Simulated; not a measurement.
## Single-point calculation of Sn

Sn (Cmcm, 2 atoms in the cell), computed with DFT, r2SCAN, plane waves, PAW, no spin polarisation.

The structure derives from a Materials Project entry. Figures and captions count atoms from 1; the log counts them from 0 in places.

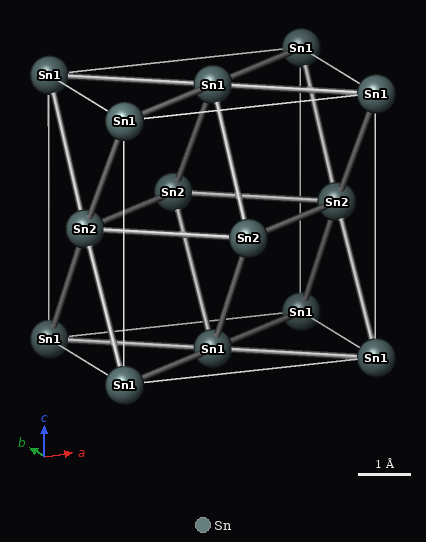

The input geometry (ball-and-stick view of the cell 2 times as large as that of the calculation, set on its symmetry axes, seen slightly off an axis; atoms are numbered from 1 in the order of the input). An atom can appear more than once, as a periodic image. Near neighbours in the periodic cell (some may lie outside the picture): Sn has 8 Sn at 3.19 to 3.30 Å.

**Input file**
```yaml
crystal:
  lattice:
    - [-1.8723950223, 1.8723950223, 1.8723950223]
    - [1.8723950223, -1.8723950223, 1.8723950223]
    - [3.7447900446, 3.7447900446, 0.0]
  atoms:
    - { symbol: Sn, position: [-0.0133518834, -0.0133518834, 0.0] }
    - { symbol: Sn, position: [0.5133518834, 0.5133518834, 0.5] }
basis:
  ecutwfc: 420
kpoints:
  mp_grid: { grid: [20, 20, 12] }
hamiltonian:
  xc: r2scan
scf:
  occupations: { method: gaussian, width: 0.15 }
output:
  forces: true
  eigenvalues: true
  stress: true
accuracy: high
```

Launch command:
```bash
dft run input.yaml --threads 2 --pin off --max-ram 5120MiB --backend cpu --events-out ev --progress --plain --runs-dir out
```

**Log**
```
Warning: basis.ecutwfc = 420 eV is below the records' recommended 500 eV, and the density's cutoff is lower with it unless basis.ecutrho_ratio is high enough to keep the records' density cutoff: compare with a run at a higher cutoff
Engine: dft, x86_64-unknown-linux-gnu
Pseudopotentials: kind: paw
Pseudopotential: Sn, paw, valence charge 14, recommended cutoff 500 eV (meta_gga), Sn.paw
Functional definition: r2SCAN
  parameter k0 = 0.174
  parameter k1 = 0.065
  parameter a1 = 4.9479
  exchange = r2scan_x(k0 = k0, k1 = k1, a1 = a1)
  correlation = r2scan_c
Crystal: 2 atoms, lattice volume = 52.515 Å³
Basis set: ecut = 420 eV, 1043 PW (Γ), exchange–correlation on 125×125×225 points (125 copies of the dense FFT grid, shifted against one another)
Bands: 18, of which v1, the nominal top of the filled ones, is band 14 counted from 1 (13 counted from 0)
Symmetry: 8 space group operations
Space group: Cmcm (ITA 63), of the structure as read, at distance tolerance 3.7e-5 Å
k-points: 777 of 4800
Non-local potential: Sn, projectors of the file, l = 0: 2, l = 1: 2, l = 2: 2, l = 3: 2
PAW form: soft (Blöchl's): semilocal exchange-correlation on the pseudo side does not see the compensation charge
PAW frozen core: Sn, regenerated for the run's functional (the file was generated under x = pbe(κ = 0.804, μ = 0.2195149727645171), c = pbe(β = 0.06672455060314922))
PAW one-centre angular grid: Sn, 590 points (default); XC on 249 of its mesh's 2787 points in the sphere
Initial density: superposition of atomic densities (neutral atoms: chi_scale 0, normalization atom), corrected by the library's trained network
Initial wavefunctions: pseudopotential atomic-orbital guess
Functional: x = r2scan, c = r2scan; τ floored in thin density (d = 2e-4 eV/Å³)
SCF iter   1: F=—  HF=-12076.770628 eV  |F-HF|=—  |Δ(HF+E_count)|=         —  Δρ=5.43e-3  dr2=6.43e-3  dr2_τ=5.98e-4  ethr=1.77e-3  ⟨swp⟩=5.3  Hψ=66342  notcnv=0
preconditioner: auto → Kerker (q_TF=auto, 2.457 Å⁻¹)  [metal: Δε(μ)=0.002 eV  Ē_g=20.945 eV  σ=0.150 eV  W_gap=0.01  n_scr=18 (ndim 8)  ℏωp=27.1 eV  f_vac=0.000  D(μ)=1.02/eV (n_scr^D=2)]
SCF iter   2: F=—  HF=-12076.786501 eV  |F-HF|=—  |Δ(HF+E_count)|=   1.59e-2  Δρ=2.25e-3  dr2=1.07e-3  dr2_τ=4.19e-5  ethr=2.30e-5  ⟨swp⟩=2.0  Hψ=31783  notcnv=0  defer=92
SCF iter   3: F=—  HF=-12076.787333 eV  |F-HF|=—  |Δ(HF+E_count)|=   8.32e-4  Δρ=8.67e-4  dr2=1.87e-4  dr2_τ=7.14e-6  ethr=3.82e-6  ⟨swp⟩=2.0  Hψ=16926  notcnv=0  defer=92
SCF iter   4: F=—  HF=-12076.787493 eV  |F-HF|=—  |Δ(HF+E_count)|=   1.60e-4  Δρ=1.57e-4  dr2=1.13e-5  dr2_τ=7.36e-8  ethr=6.67e-7  ⟨swp⟩=2.7  Hψ=25040  notcnv=0  defer=92
SCF iter   5: F=—  HF=-12076.787516 eV  |F-HF|=—  |Δ(HF+E_count)|=   2.28e-5  Δρ=5.39e-5  dr2=1.27e-6  dr2_τ=2.66e-8  ethr=4.04e-8  ⟨swp⟩=2.0  Hψ=17068  notcnv=0  defer=92
iter 6 met the thresholds in force, and the SCF goes on for the forces or the stress (scf.convergence.dr2_threshold)
SCF iter   6: F=-12076.787520 eV  HF=-12076.787520 eV  |F-HF|=5.67e-8  |Δ(HF+E_count)|=   4.07e-6  Δρ=1.21e-5  dr2=6.48e-8  dr2_τ=2.09e-9  ethr=3.57e-10  ⟨swp⟩=5.7  Hψ=70218  notcnv=0
SCF iter   7: F=—  HF=-12076.787520 eV  |F-HF|=—  |Δ(HF+E_count)|=   7.56e-8  Δρ=4.18e-6  dr2=8.27e-9  dr2_τ=1.96e-10  ethr=2.31e-10  ⟨swp⟩=3.0  Hψ=25187  notcnv=0
SCF iter   8: F=—  HF=-12076.787520 eV  |F-HF|=—  |Δ(HF+E_count)|=   7.96e-9  Δρ=5.04e-7  dr2=1.12e-10  dr2_τ=1.09e-11  ethr=2.95e-11  ⟨swp⟩=2.0  Hψ=24764  notcnv=0
SCF iter   9: F=-12076.787520 eV  HF=-12076.787520 eV  |F-HF|=1.46e-11  |Δ(HF+E_count)|=  2.55e-11  Δρ=1.42e-7  dr2=6.18e-12  dr2_τ=1.42e-13  ethr=1.00e-12  ⟨swp⟩=6.2  Hψ=64077  notcnv=0
SCF 1 converged in 9 iterations: F = -12076.787520 eV  dr2 = 6.18e-12
  greatest PAW one-centre occupation: 0.991 electrons in one spin orbital (limit 2), on the Sn atom at site 1 (counted from 0), in its partial waves of l = 2
```

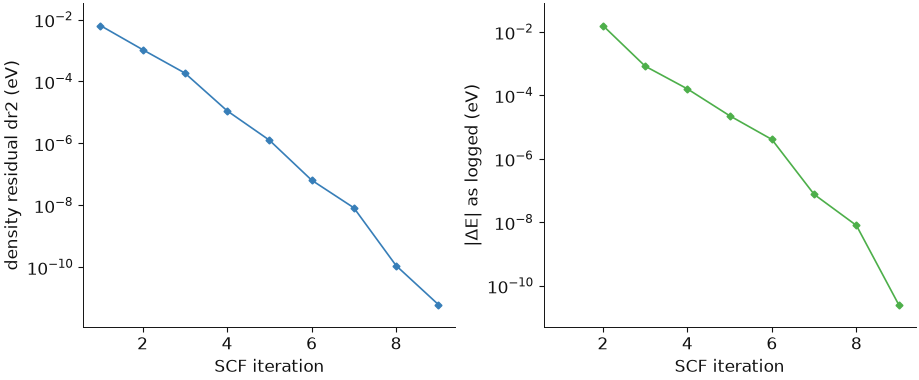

Convergence of the self-consistent field: density residual dr2 and size of the energy change against the SCF iteration. The residual falls at every step.

```
SCF converged after 9 iterations
Free energy (F): -12076.787520 eV
Harris-Foulkes:  -12076.787520 eV  (|F-HF|=1.46e-11)
Internal energy: -12076.775977 eV  (E = F + TS)
E sigma→0 (E₀):  -12076.781749 eV
Entropy (-TS):   -0.011543 eV (-5.771 meV/atom)
Fermi energy:    11.305755 eV
--- Per-component energies (eV) ---
  E_band       = -166.843043
  E_kinetic    = 372.188532
  E_local      = -1598.982501  (includes V_loc(G=0)·N_el)
  E_nonlocal   = -66.085464
  E_hartree    = 1023.035384
  E_xc         = -750.226526
  E_vxc        = -210.221667  (∫ρ·V_xc dr)
  E_paw        = -8315.805697  (= ΣΔE_a)
  E_vpaw       = -723.298542  (= ΣTr[D̂ρ^β])
  E_aug_tail   = -0.000001  (compensation charges beyond the density's cutoff)
  E_vtau       = 13.485910  (kinetic-family band-sum trace: ∫τ·v_τ [+ j·A + Jᵃ·Aᵃ] dr)
  E_ewald      = -2742.370344
  E_core_change = 1.470640  (= ΣΔE_core)
  E_smearing   = -0.011543  (= −TS)
  E_closure    = 0.000000  (closes the sum)
  Σ components = -12076.787520   (vs F -12076.787520, Δ=0.00e0)
--- Forces (eV/Å), atoms counted from 1 ---
  atom   1  Sn     0.00000000    -0.00000000    -0.00468512
  atom   2  Sn     0.00000000    -0.00000000     0.00468512
  max |Σ_I F_I| component: 3.47e-18 eV/Å
--- Stress (GPa, compression-positive) ---
        1.406522       0.081404       0.000000
        0.081404       1.406522       0.000000
        0.000000      -0.000000       1.313089
  P = ⅓ Tr σ = 1.3754 GPa (13.754 kbar)
--- Band table (eV; the first three rows and the last of 777) ---
  k-point 0: bands = ["-11.0913", "-11.0373", "-11.0360", "-11.0351", "-11.0176", "-10.8799", "-10.8789", "-10.8699", "-10.8686", "-10.7695", "-0.6007", "4.6387", "6.4410", "15.2156", "17.3174", "19.6585", "19.7710", "20.1191"]
  k-point 1: bands = ["-11.0904", "-11.0370", "-11.0360", "-11.0330", "-11.0144", "-10.8808", "-10.8788", "-10.8711", "-10.8688", "-10.7739", "-0.5594", "4.2236", "6.9366", "15.2654", "17.3537", "19.5769", "19.7268", "19.7628"]
  k-point 2: bands = ["-11.0877", "-11.0398", "-11.0324", "-11.0278", "-11.0040", "-10.8835", "-10.8782", "-10.8744", "-10.8692", "-10.7869", "-0.4355", "3.4837", "7.9179", "15.4139", "17.4618", "18.7153", "19.2629", "19.7037"]
  k-point 776: bands = ["-11.0095", "-11.0095", "-10.9720", "-10.9720", "-10.9513", "-10.9513", "-10.8608", "-10.8608", "-10.7815", "-10.7815", "5.9617", "5.9617", "7.9458", "7.9458", "12.2875", "12.2875", "14.2382", "14.2382"]
```

**Key numbers**

- outcome: converged
- space group (tolerance 0.01 Å): Cmcm (63)
- electrons treated: 28
- free energy: −12076.7875 eV
- Fermi energy: 11.306 eV
- gap on the k-point mesh: none (metallic)
- pressure: 1.38 GPa
- largest force (length of the vector): 0.005 eV/Å
- hardware: 2 threads of Intel Xeon @ 2.50GHz (Skylake/Cascade Lake), 189 GiB of memory available, shared host
- wall time: 99 s (CPU time 3 min)
- peak memory: 1 GiB

**Remarks**

Settings chosen away from the usual ones: hamiltonian.xc set to r2scan (from pbesol); accuracy set to high. These settings are looser than, or depart from, a standard set-up, so the numbers are not reference values for this system. The program warns: the cutoff is below the recommended one.
